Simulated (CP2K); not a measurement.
System: MgO₂, space group R-3m (No. 166).

Starting cell:
```yaml
crystal:
  lattice:
    - [3.95494, 0.00000, 0.00000]
    - [2.65264, 2.93344, 0.00000]
    - [2.65264, 1.17764, 2.68667]
  atoms:
    - { symbol: Mg, position: [0.00000, 0.00000, 0.00000] }
    - { symbol: O, position: [0.57121, 0.57121, 0.57121] }
    - { symbol: O, position: [0.42879, 0.42879, 0.42879] }
```

Computed with CP2K 2026.2: DFT in Gaussian orbitals with a plane-wave density, no spin polarisation; energies at scaled volumes of the given cell, shape and fractions fixed, counted from the fit's minimum, third-order Birch-Murnaghan fit. Level: PBEsol.

k mesh 10×10×10; occupations Fermi–Dirac; smearing width 0.05 eV; potentials GTH PBE with UZH TZVP basis; density cutoff 19050 eV; program settings ngrids 5, basis sets Mg TZVP-MOLOPT-PBE-GTH-q10, basis sets O TZVP-MOLOPT-PBE-GTH-q6, cutoff ry 1400 Ry, rel cutoff ry 60 Ry.

Describe the result: the energy and pressure against volume. The volume takes the values 9.77, 9.97, 10.18, 10.39, 10.60, 10.81, 11.01 Å³/atom.

A third-order Birch–Murnaghan fit gives V0 = 10.28 Å³/atom, B0 = 137 GPa and B′ = 3.9. The energy is 11.65 meV/atom at volume 9.77 Å³/atom and 20.10 meV/atom at 11.01 Å³/atom; the lowest computed point is at volume 10.18 Å³/atom (0.40 meV/atom), and no other minimum shows. The pressure falls from 7.61 GPa at volume 9.77 Å³/atom to −8.04 GPa at 11.01 Å³/atom, and changes sign near 10.28 Å³/atom.

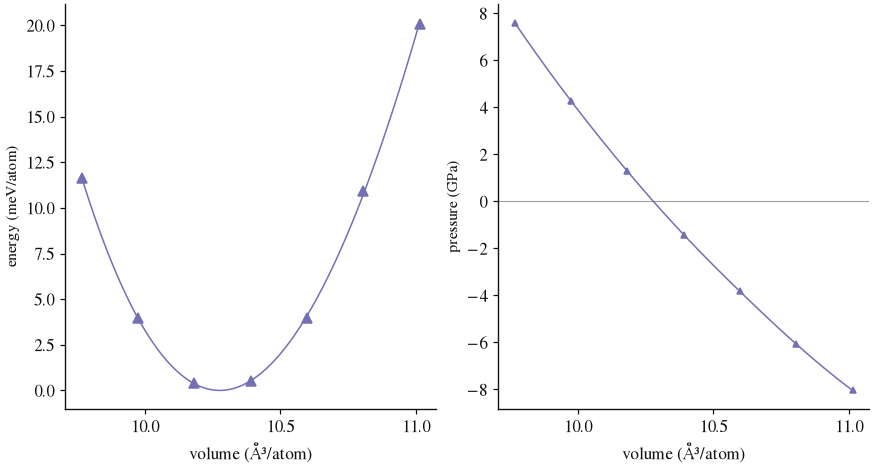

Keep in mind: shape and atomic fractions are frozen while scaling, which makes layered, chain and framework solids too stiff.

The PBEsol equation of state behind this (3 atoms in its input) took 4.7 min (wall time) on one thread of Arm Neoverse V2. The host was shared, so the time is rough.
